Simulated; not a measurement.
# Formation energy of S_P in GaP

S on a P site (S_P) in GaP (F4̄3m), in a supercell of 54 atoms. The total energies were computed with r²SCAN. Formation energies are given with chemical potentials of the pure elements. For P that is the P-rich limit. Other conditions shift all charge states alike, by an amount that depends on the compounds of S too. Each straight piece belongs to one charge state, whose charge is the slope; dots mark the transition levels.

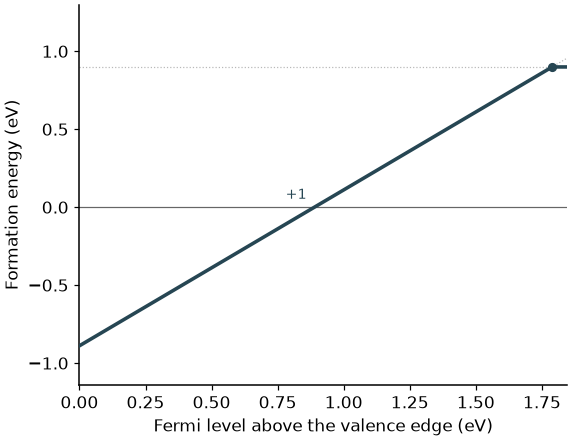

**Which charge state is the lowest with the Fermi level 1.5 eV above the valence edge, and what does the defect cost there?** +1, at 0.61 eV.

**Where is the level ε(+1/0)?** 1.79 eV above the valence edge, which is 0.06 eV below the conduction edge.

**Does it act as a donor or an acceptor when the Fermi level is in the middle of the gap?** As a donor: it is positively charged.

Levels within about 0.2 eV of a band edge can't be told from shallow ones in a cell of 54 atoms. Where a line runs below zero the crystal would take up the defect until the Fermi level has moved. Charge states from +1 to −1 were run. In charge state −1 carriers would sit in a band of the host, so it is left out. The corrections for finite cell size reach 0.15 eV. The gap is 1.85 eV in r²SCAN, as a rule still less than the measured one. The chemical potential of S is that of the pure element; where a compound with the host's elements holds it more firmly, the true limit is lower, which raises all these energies alike and leaves the levels alone.

Measured cost of this study's runs, whether or not they are used above, on shared hosts:

| run | level | formula | atoms | charge | k-mesh | cutoff | hardware | runs | wall time |
| --- | --- | --- | --- | --- | --- | --- | --- | --- | --- |
| cell relaxation | r2SCAN | GaP | 2 | 0 | 9×9×9 | 500 eV | 1 × NVIDIA GB200 (shared by up to 2 runs) with 32 threads of Arm Neoverse V2 | 1 | 1.4 s |
| SCF | r2SCAN | GaP | 2 | 0 | 9×9×9 | 500 eV | 1 × NVIDIA GB200 (shared by up to 2 runs) with 32 threads of Arm Neoverse V2 | 1 | 1.7 s |
| SCF | r2SCAN | GaP | 54 | 0 | 1×1×1 | 500 eV | 1 × NVIDIA GB200 (shared by up to 2 runs) with 32 threads of Arm Neoverse V2 | 2 | 2.1 s each |
| relaxation of atoms | r2SCAN | Ga27P26S | 54 | -1 | 2×2×2 | 500 eV | 1 × NVIDIA GB200 (shared by up to 2 runs) with 32 threads of Arm Neoverse V2 | 1 | 11 s |
| relaxation of atoms | r2SCAN, spin-polarised | Ga27P26S | 54 | 0 | 2×2×2 | 500 eV | 1 × NVIDIA GB200 (shared by up to 2 runs) with 32 threads of Arm Neoverse V2 | 1 | 22 s |
| relaxation of atoms | r2SCAN | Ga27P26S | 54 | +1 | 2×2×2 | 500 eV | 1 × NVIDIA GB200 (shared by up to 2 runs) with 32 threads of Arm Neoverse V2 | 1 | 8.3 s |
| relaxation of atoms | r2SCAN | GaP | 2 | 0 | 6×6×6 | 500 eV | 1 × NVIDIA GB200 (shared by up to 2 runs) with 32 threads of Arm Neoverse V2 | 1 | 3.2 s |
| SCF, from a saved state | r2SCAN | Ga27P26S | 54 | -1 | 2×2×2 | 500 eV | 1 × NVIDIA GB200 (shared by up to 2 runs) with 32 threads of Arm Neoverse V2 | 1 | 3 s |
| SCF and fields at the nuclei, from a saved state | r2SCAN, spin-polarised | Ga27P26S | 54 | 0 | 2×2×2 | 500 eV | 1 × NVIDIA GB200 (shared by up to 2 runs) with 32 threads of Arm Neoverse V2 | 1 | 7.5 s |
| SCF, from a saved state | r2SCAN | Ga27P26S | 54 | +1 | 2×2×2 | 500 eV | 1 × NVIDIA GB200 (shared by up to 2 runs) with 32 threads of Arm Neoverse V2 | 1 | 3.6 s |
| SCF and bands | r2SCAN | GaP | 2 | 0 | 6×6×6 | 500 eV | 1 × NVIDIA GB200 (shared by up to 2 runs) with 32 threads of Arm Neoverse V2 | 1 | 2.2 s |
| place-levels (post-processing) | r2SCAN | Ga27P26S | 54 | 0 | – | – | 32 threads of Arm Neoverse V2 | 1 | 0.15 s |

Each time is that of one step. Some steps read the files of earlier runs, which need not all be listed here.
